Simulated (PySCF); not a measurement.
# Property calculation of CH6AlGa

CH6AlGa, computed with TPSSh/def2-TZVP, RKS (PySCF 2.14.0).

The geometry comes from this level: GFN2-xTB.

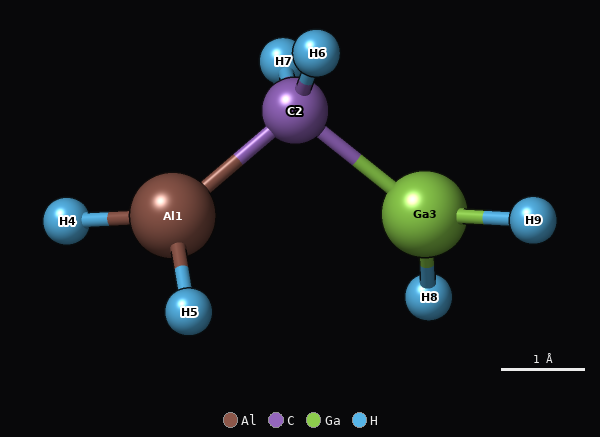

Fig. 1: The input geometry (ball-and-stick view, seen on its broad side; atoms are numbered from 1 in the order of the input). Sticks mark near contacts.

## The input (input.py)
```python
# [AlH2][CH2][GaH2]
import numpy
from pyscf import gto, scf, dft, lo

molecule = gto.Mole()
molecule.atom = '''
Al    -0.468920    -0.346870     1.514500
C     -0.735780    -0.426700    -0.443240
Ga     0.860160     0.634430    -1.128710
H     -0.301320    -1.576750     2.434560
H     -0.191550     1.037700     2.185110
H     -1.658040     0.006280    -0.863660
H     -0.648910    -1.458260    -0.828250
H      2.356330     0.165560    -0.879990
H      0.788020     1.964610    -1.990320
'''
molecule.basis = 'def2-tzvp'
molecule.max_memory = 1860
molecule.verbose = 4
molecule.build()

mf = dft.RKS(molecule)
mf.xc = 'tpssh'
mf.conv_tol = 1e-10
mf.grids.level = 5
mf.kernel()
if not mf.converged:
    mf = mf.newton().run(mf.mo_coeff, mf.mo_occ)

e_tot = mf.e_tot
print(f'total energy: {e_tot:.8f} hartree')
dip = mf.dip_moment()
pop, q = mf.mulliken_pop()
quad = mf.quad_moment()
occ = mf.mo_coeff[:, mf.mo_occ > 0]
iaos = lo.vec_lowdin(lo.iao.iao(molecule, occ), mf.get_ovlp())
c = iaos.T @ mf.get_ovlp() @ occ
pop_iao, q_iao = scf.hf.mulliken_pop(lo.iao.reference_mol(molecule), (c * mf.mo_occ[mf.mo_occ > 0]) @ c.T, numpy.eye(c.shape[0]), verbose=0)
print('IAO charges', numpy.round(q_iao, 4))
```

Machine: 1 thread of Intel Xeon @ 2.50GHz (Skylake/Cascade Lake), 189 GiB of memory available, shared host.

Command:
```bash
OMP_NUM_THREADS=1 python input.py
```

## Output
```
PySCF version 2.14.0

[INPUT] num. atoms = 9
[INPUT] num. electrons = 56
[INPUT] charge = 0
[INPUT] spin (= nelec alpha-beta = 2S) = 0
[INPUT] symmetry False subgroup None
[INPUT] Mole.unit = angstrom
[INPUT] Symbol           X                Y                Z      unit          X                Y                Z       unit  Magmom
[INPUT]  1 Al    -0.468920000000  -0.346870000000   1.514500000000 AA   -0.886130374331  -0.655489300828   2.861990215654 Bohr   0.0
[INPUT]  2 C     -0.735780000000  -0.426700000000  -0.443240000000 AA   -1.390422687932  -0.806346137352  -0.837602207452 Bohr   0.0
[INPUT]  3 Ga     0.860160000000   0.634430000000  -1.128710000000 AA    1.625466823306   1.198898945208  -2.132952774058 Bohr   0.0
[INPUT]  4 H     -0.301320000000  -1.576750000000   2.434560000000 AA   -0.569412275854  -2.979625666908   4.600651633821 Bohr   0.0
[INPUT]  5 H     -0.191550000000   1.037700000000   2.185110000000 AA   -0.361977039160   1.960968799461   4.129259452048 Bohr   0.0
[INPUT]  6 H     -1.658040000000   0.006280000000  -0.863660000000 AA   -3.133241503574   0.011867480062  -1.632080864742 Bohr   0.0
[INPUT]  7 H     -0.648910000000  -1.458260000000  -0.828250000000 AA   -1.226262179492  -2.755712018408  -1.565165662671 Bohr   0.0
[INPUT]  8 H      2.356330000000   0.165560000000  -0.879990000000 AA    4.452818359096   0.312863057183  -1.662940092356 Bohr   0.0
[INPUT]  9 H      0.788020000000   1.964610000000  -1.990320000000 AA    1.489141980680   3.712574841582  -3.761159700244 Bohr   0.0

nuclear repulsion = 208.965256254547
number of shells = 64
number of NR pGTOs = 257
number of NR cGTOs = 152
basis = def2-tzvp
ecp = {}

******** <class 'pyscf.dft.rks.RKS'> ********
method = RKS
initial guess = minao
damping factor = 0
level_shift factor = 0
DIIS = <class 'pyscf.scf.diis.CDIIS'>
diis_start_cycle = 1
diis_space = 8
diis_damp = 0
SCF conv_tol = 1e-10
SCF conv_tol_grad = None
SCF max_cycles = 50
direct_scf = True
direct_scf_tol = 1e-13
XC library pyscf.dft.libxc version 7.0.0
    S. Lehtola, C. Steigemann, M. J.T. Oliveira, and M. A.L. Marques.,  SoftwareX 7, 1–5 (2018)
XC functionals = tpssh
radial grids:
    Treutler-Ahlrichs [JCP 102, 346 (1995); DOI:10.1063/1.469408] (M4) radial grids

becke partition: Becke, JCP 88, 2547 (1988); DOI:10.1063/1.454033
pruning grids: <function nwchem_prune>
grids dens level: 5
symmetrized grids: False
atomic radii adjust function: <function treutler_atomic_radii_adjust>
small_rho_cutoff = 0
Set gradient conv threshold to 1e-05
Initial guess from minao.
tot grids = 272544
init E= -2208.24930177814
  HOMO = -0.304028262030389  LUMO = -0.106657834731855  gap/eV = 5.37072
cycle= 1 E= -2208.86779117818  delta_E= -0.618  |g|= 0.998  |ddm|= 2.28
  HOMO = -0.194649154943406  LUMO = -0.0892004219798643  gap/eV = 2.86941
cycle= 2 E= -2208.68245333886  delta_E= 0.185  |g|= 1.49  |ddm|= 1.34
  HOMO = -0.26516123336365  LUMO = -0.0838332209006332  gap/eV = 4.93419
cycle= 3 E= -2208.98429918384  delta_E= -0.302  |g|= 0.107  |ddm|= 0.932
  HOMO = -0.249292109825234  LUMO = -0.0807513033249592  gap/eV = 4.58623
cycle= 4 E= -2208.98750377821  delta_E= -0.0032  |g|= 0.065  |ddm|= 0.157
  HOMO = -0.257018038821077  LUMO = -0.0824581963934428  gap/eV = 4.75002
cycle= 5 E= -2208.98853523036  delta_E= -0.00103  |g|= 0.012  |ddm|= 0.0497
  HOMO = -0.256742977263439  LUMO = -0.0823316080792154  gap/eV = 4.74598
cycle= 6 E= -2208.98856888275  delta_E= -3.37e-05  |g|= 0.0019  |ddm|= 0.011
  HOMO = -0.256843686811681  LUMO = -0.0823115455982304  gap/eV = 4.74926
cycle= 7 E= -2208.98856989832  delta_E= -1.02e-06  |g|= 0.000378  |ddm|= 0.00221
  HOMO = -0.256813251398196  LUMO = -0.0822930602403176  gap/eV = 4.74894
cycle= 8 E= -2208.98856994776  delta_E= -4.94e-08  |g|= 9.04e-05  |ddm|= 0.000481
  HOMO = -0.256816592381803  LUMO = -0.0822922336806542  gap/eV = 4.74905
cycle= 9 E= -2208.98856995018  delta_E= -2.42e-09  |g|= 1.21e-05  |ddm|= 8.66e-05
  HOMO = -0.256818060035691  LUMO = -0.0822938121910077  gap/eV = 4.74905
cycle= 10 E= -2208.98856995023  delta_E= -5e-11  |g|= 4.18e-06  |ddm|= 1.81e-05
  HOMO = -0.256817701142928  LUMO = -0.0822930912200661  gap/eV = 4.74906
```

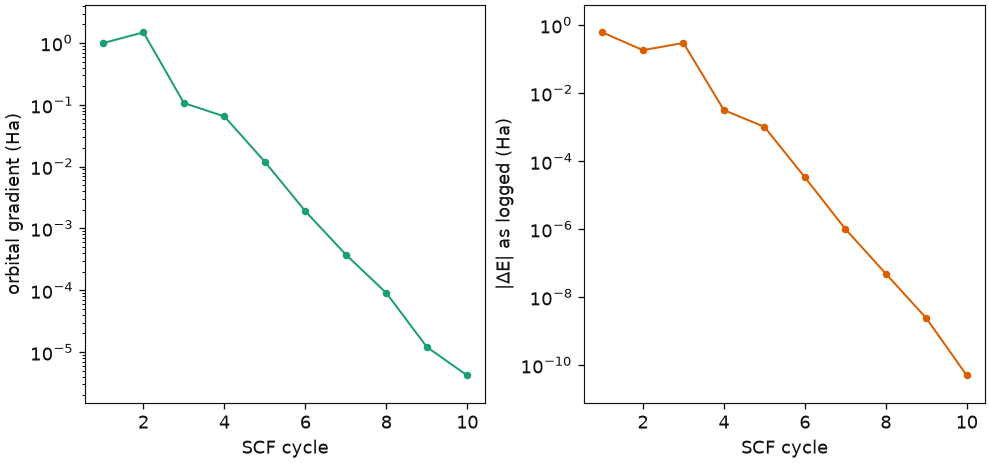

Fig. 2: Convergence of the self-consistent field: orbital gradient and size of the energy change against the SCF cycle. The residual falls almost steadily, with no more than small rises.

```
Extra cycle  E= -2208.98856995022  delta_E= 6.82e-12  |g|= 5.16e-06  |ddm|= 7.88e-06
converged SCF energy = -2208.98856995022
total energy: -2208.98856995 hartree
Dipole moment(X, Y, Z, Debye): -1.16113, -0.56678, -0.44915
 ** Mulliken pop  **
pop of  0 Al 1s           2.00236
pop of  0 Al 2s           0.63963
pop of  0 Al 3s           1.33475
pop of  0 Al 4s           0.82985
pop of  0 Al 5s           0.26571
pop of  0 Al 2px          0.96744
pop of  0 Al 2py          0.98723
pop of  0 Al 2pz          0.98619
pop of  0 Al 3px          0.73820
pop of  0 Al 3py          0.73902
pop of  0 Al 3pz          0.73934
pop of  0 Al 4px          0.28863
pop of  0 Al 4py          0.28774
pop of  0 Al 4pz          0.28714
pop of  0 Al 5px          0.07065
pop of  0 Al 5py          0.49024
pop of  0 Al 5pz          0.43859
pop of  0 Al 6px          0.02275
pop of  0 Al 6py          0.16057
pop of  0 Al 6pz          0.08354
pop of  0 Al 3dxy         0.00375
pop of  0 Al 3dyz         0.05455
pop of  0 Al 3dz^2        0.03172
pop of  0 Al 3dxz         0.01193
pop of  0 Al 3dx2-y2      0.01639
pop of  0 Al 4dxy         0.00349
pop of  0 Al 4dyz         0.04859
pop of  0 Al 4dz^2        0.01367
pop of  0 Al 4dxz         0.01499
pop of  0 Al 4dx2-y2      0.01297
pop of  0 Al 4f-3         0.00219
pop of  0 Al 4f-2         0.00049
pop of  0 Al 4f-1         0.00630
pop of  0 Al 4f+0         0.00567
pop of  0 Al 4f+1         0.00684
pop of  0 Al 4f+2         0.00570
pop of  0 Al 4f+3         0.00083
pop of  1 C 1s            0.85509
pop of  1 C 2s            1.11887
pop of  1 C 3s            0.50170
pop of  1 C 4s            0.69283
pop of  1 C 5s            0.11509
pop of  1 C 2px           0.40627
pop of  1 C 2py           0.41631
pop of  1 C 2pz           0.43907
pop of  1 C 3px           0.44853
pop of  1 C 3py           0.44584
pop of  1 C 3pz           0.50000
pop of  1 C 4px           0.19938
pop of  1 C 4py           0.16995
pop of  1 C 4pz           0.26317
pop of  1 C 3dxy          0.00134
pop of  1 C 3dyz          0.00138
pop of  1 C 3dz^2         0.00084
pop of  1 C 3dxz          0.00104
pop of  1 C 3dx2-y2       0.00273
pop of  1 C 4dxy          0.00025
pop of  1 C 4dyz          0.00310
pop of  1 C 4dz^2         0.00130
pop of  1 C 4dxz          0.00075
pop of  1 C 4dx2-y2       0.00385
pop of  1 C 4f-3          0.00061
pop of  1 C 4f-2          0.00009
pop of  1 C 4f-1          0.00007
pop of  1 C 4f+0          0.00060
pop of  1 C 4f+1          0.00004
pop of  1 C 4f+2          0.00029
pop of  1 C 4f+3          0.00009
pop of  2 Ga 1s           1.99966
pop of  2 Ga 2s           2.00178
pop of  2 Ga 3s           1.18510
pop of  2 Ga 4s           0.77971
pop of  2 Ga 5s           0.89301
pop of  2 Ga 6s           0.38698
pop of  2 Ga 2px          1.99322
pop of  2 Ga 2py          1.99319
pop of  2 Ga 2pz          1.99311
pop of  2 Ga 3px          1.50130
pop of  2 Ga 3py          1.49522
pop of  2 Ga 3pz          1.48641
pop of  2 Ga 4px          0.50099
pop of  2 Ga 4py          0.50547
pop of  2 Ga 4pz          0.51087
pop of  2 Ga 5px          0.48238
pop of  2 Ga 5py          0.36141
pop of  2 Ga 5pz          0.18223
pop of  2 Ga 6px          0.14220
pop of  2 Ga 6py          0.13095
pop of  2 Ga 6pz          0.06104
pop of  2 Ga 3dxy         1.75469
pop of  2 Ga 3dyz         1.75139
pop of  2 Ga 3dz^2        1.75218
pop of  2 Ga 3dxz         1.75502
pop of  2 Ga 3dx2-y2      1.75531
pop of  2 Ga 4dxy         0.22013
pop of  2 Ga 4dyz         0.22470
pop of  2 Ga 4dz^2        0.22419
pop of  2 Ga 4dxz         0.22144
pop of  2 Ga 4dx2-y2      0.22138
pop of  2 Ga 5dxy         0.03202
pop of  2 Ga 5dyz         0.02345
pop of  2 Ga 5dz^2        0.02059
pop of  2 Ga 5dxz         0.02583
pop of  2 Ga 5dx2-y2      0.03506
pop of  2 Ga 6dxy         0.01455
pop of  2 Ga 6dyz         0.01485
pop of  2 Ga 6dz^2        0.01154
pop of  2 Ga 6dxz         0.00991
pop of  2 Ga 6dx2-y2      0.02440
pop of  2 Ga 4f-3         0.00419
pop of  2 Ga 4f-2         0.00316
pop of  2 Ga 4f-1         0.00173
pop of  2 Ga 4f+0         0.00225
pop of  2 Ga 4f+1         0.00354
pop of  2 Ga 4f+2         0.00332
pop of  2 Ga 4f+3         0.00382
pop of  3 H 1s            0.23654
pop of  3 H 2s            0.57314
pop of  3 H 3s            0.28650
pop of  3 H 2px           0.00010
pop of  3 H 2py           0.00310
pop of  3 H 2pz           0.00184
pop of  4 H 1s            0.23504
pop of  4 H 2s            0.57792
pop of  4 H 3s            0.29801
pop of  4 H 2px           0.00018
pop of  4 H 2py           0.00357
pop of  4 H 2pz           0.00117
pop of  5 H 1s            0.26396
pop of  5 H 2s            0.47100
pop of  5 H 3s            0.09321
pop of  5 H 2px           0.01011
pop of  5 H 2py           0.00566
pop of  5 H 2pz           0.00740
pop of  6 H 1s            0.26371
pop of  6 H 2s            0.47302
pop of  6 H 3s            0.09487
pop of  6 H 2px           0.00546
pop of  6 H 2py           0.01021
pop of  6 H 2pz           0.00784
pop of  7 H 1s            0.22634
pop of  7 H 2s            0.56006
pop of  7 H 3s            0.30539
pop of  7 H 2px           0.00320
pop of  7 H 2py           0.00098
pop of  7 H 2pz           0.00054
pop of  8 H 1s            0.22543
pop of  8 H 2s            0.55744
pop of  8 H 3s            0.30141
pop of  8 H 2px           0.00093
pop of  8 H 2py           0.00253
pop of  8 H 2pz           0.00123
 ** Mulliken atomic charges  **
charge of    0Al =      0.40037
charge of    1C =     -0.59047
charge of    2Ga =      0.29913
charge of    3H =     -0.10122
charge of    4H =     -0.11590
charge of    5H =      0.14866
charge of    6H =      0.14488
charge of    7H =     -0.09650
charge of    8H =     -0.08896
Traceless quadrupole moment (Debye*A):

IAO charges [ 0.7863 -0.8764  0.5332 -0.2265 -0.2339  0.1608  0.158  -0.1557 -0.1457]
```

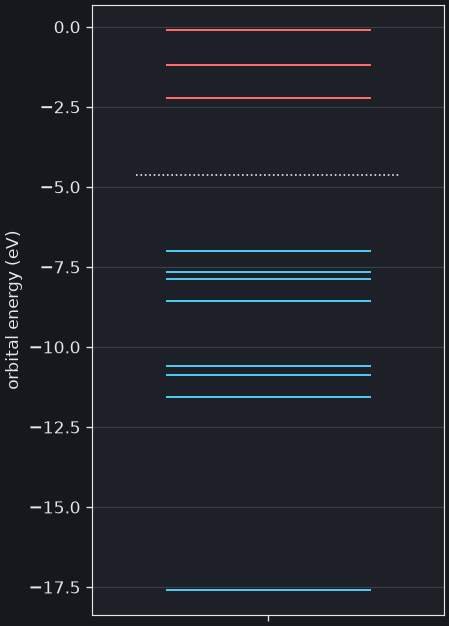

Fig. 3: Orbital energies near the frontier; the dotted line parts filled from empty levels, and levels within 0.02 eV of each other stand side by side. Highest filled −6.99 eV, lowest empty −2.24 eV, 4.75 eV apart.

## Summary

```tsv
quantity	value
outcome	converged
total energy	−2208.988570 hartree
basis functions	152
HOMO	−6.99 eV
LUMO	−2.24 eV
dipole moment	1.37 D
wall time	1.9 min
peak memory	1.1 GiB
```
